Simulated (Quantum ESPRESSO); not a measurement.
# ZrC: how the functional changes the phonons

ZrC in the cubic space group Fm3̄m. Each set was computed in Quantum ESPRESSO at the lattice constants that its functional gives at zero pressure. Both runs share their settings: phonons by linear response on a 3 × 3 × 3 mesh of wavevectors (a plane-wave cutoff of 1116 eV and 9 × 9 × 9 k-points).

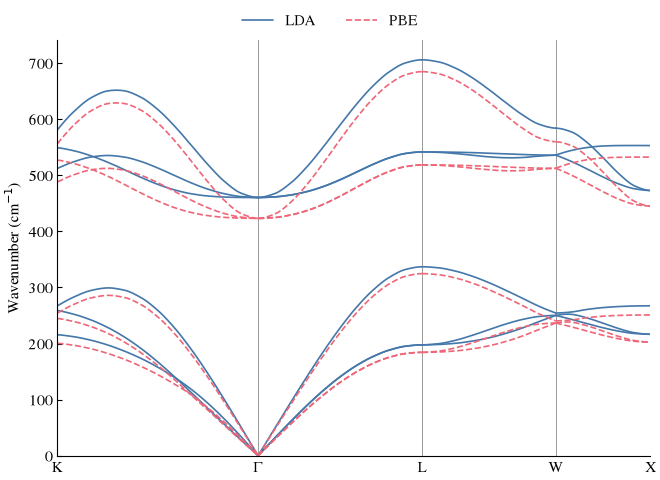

| functional | lattice constants | highest frequency on the path |
| --- | --- | --- |
| LDA | a = 4.643 Å | 706 cm⁻¹ |
| PBE | a = 4.709 Å | 685 cm⁻¹ |

LDA has the smaller cell and the higher top frequency, PBE the larger cell and the lower: 4.3 % more volume goes with a top frequency 3.0 % lower.

Measured cost of this study's runs, whether or not they are used above (ZrC, 2 atoms, k-mesh 9×9×9, cutoff 1115.7 eV), on shared hosts:

| program | run | level | q-mesh | hardware | wall time |
| --- | --- | --- | --- | --- | --- |
| Quantum ESPRESSO's pw.x | SCF | LDA | – | 8 MPI ranks of Intel Xeon Platinum 8259CL at 2.50GHz (Skylake/Cascade Lake) | 8 s |
| Quantum ESPRESSO's ph.x | phonons by linear response | LDA | 3×3×3 | 8 MPI ranks of Intel Xeon Platinum 8259CL at 2.50GHz (Skylake/Cascade Lake) | 6.5 min |
| Quantum ESPRESSO's epw.x | Wannier functions and couplings on the coarse meshes | LDA | 3×3×3 | 8 MPI ranks of Intel Xeon Platinum 8259CL at 2.50GHz (Skylake/Cascade Lake) | 11 min |
| Quantum ESPRESSO's pw.x | SCF | PBE | – | 8 MPI ranks of Arm Neoverse V1 | 7 s |
| Quantum ESPRESSO's ph.x | phonons by linear response | PBE | 3×3×3 | 8 MPI ranks of Arm Neoverse V1 | 7.6 min |
| Quantum ESPRESSO's epw.x | Wannier functions and couplings on the coarse meshes | PBE | 3×3×3 | 8 MPI ranks of Arm Neoverse V1 | 16 min |

Each time is that of one step. Some steps read the files of earlier runs, which need not all be listed here.

[This study's Quantum ESPRESSO runs used version 7.5.]
